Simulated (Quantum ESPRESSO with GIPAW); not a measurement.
# Reading a static ³¹P powder pattern: Al₂PH₃O₇

Al₂PH₃O₇ (space group C2/m, No. 12). The magnetic shielding tensors come from a GIPAW calculation (PBEsol, Quantum ESPRESSO), after atoms and cell had been relaxed with PBEsol-D3(BJ). Shifts (zero: 85 % H₃PO₄ in water) follow from the shieldings by a line fitted to 5 measured values of other solids, which scatter about it by 0.8 ppm. The plot shows what the P site would give in a powder that doesn't spin, from the shielding tensor alone; couplings to other nuclei are left out, and 0.96 ppm of broadening is added. The tensor is scaled by the slope of the line, as the shift is.

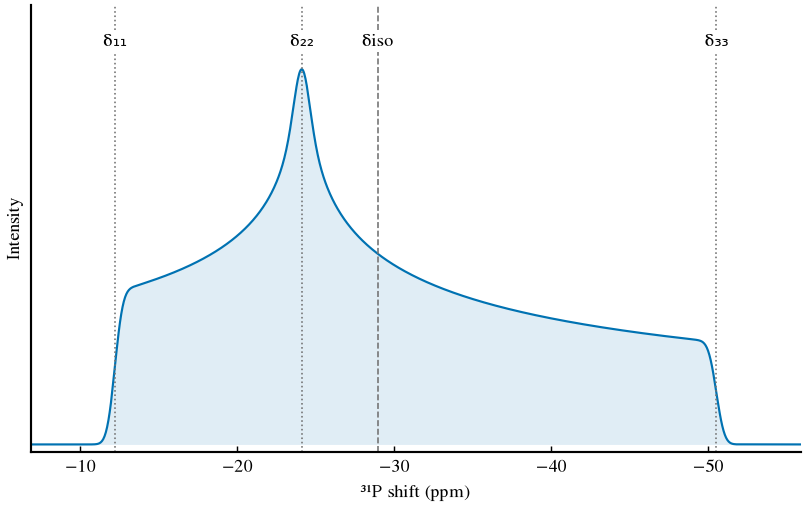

Each P atom has four O at 1.53 to 1.55 Å, none of them bridging. The pattern's two ends give δ₁₁ = −12.2 ppm and δ₃₃ = −50.5 ppm, its peak δ₂₂ = −24.1 ppm. The span is 38.3 ppm and the skew 0.38; the mean of the three, −29.0 ppm, is where the line stands under fast magic-angle spinning.

Measured cost of this study's runs, whether or not they are used above (PBEsol, Al2PH3O7, 26 atoms, k-mesh 2×2×3, cutoff 55 Ry), all on 4 MPI ranks of Intel Xeon Platinum 8488C (Sapphire Rapids), shared host:

| program | run | wall time |
| --- | --- | --- |
| Quantum ESPRESSO's pw.x | SCF | 3.1 min |
| Quantum ESPRESSO's gipaw.x | NMR shieldings | 15 min |

Each time is that of one step. Some steps read the files of earlier runs, which need not all be listed here.

[This study's Quantum ESPRESSO runs used a patched development version (8.0dev).]
